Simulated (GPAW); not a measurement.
# The K edge of K

K, cubic, space group Fm3̄m (No. 225); a = 6.784 Å. GPAW gave the spectrum, with LDA and dipole transitions into the empty bands. One of the 4 atoms of the repeated cell carries a core hole, and the excited electron sits in the lowest empty state. Each line is drawn as a Gaussian of 0.9 eV full width that widens to 3.5 eV at 25 eV.

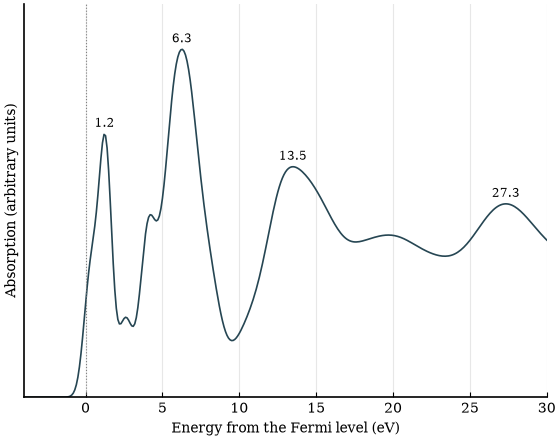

The curve maps the empty p states around the K atom, as the electron comes from a 1s level. The strongest maximum lies 6.3 eV above the Fermi level; the next highest stand at 1.2 eV, 4.2 eV, 13.5 eV, 19.7 eV and 27.3 eV (76 %, 53 %, 66 %, 47 % and 56 % of its height). It climbs through half its greatest height at 0.6 eV. The cell is small for a core hole: its images are 6.8 Å away. This is not the usual form of K, which has the space group Im3̄m.

Unless a measurement is named, the values are calculated.

Measured cost of the runs behind these results (GPAW, LDA, K, cutoff 430 eV), all on 4 MPI ranks of Arm Neoverse N1, shared host:

| run | atoms | k-mesh | spectrum's k-mesh | empty bands | core hole | wall time |
| --- | --- | --- | --- | --- | --- | --- |
| SCF | 1 | 6×6×6 | – | – | – | 5 s |
| core-level spectrum | 4 | 4×4×4 | 5×5×5 | 188 | XCH | 4.3 min |
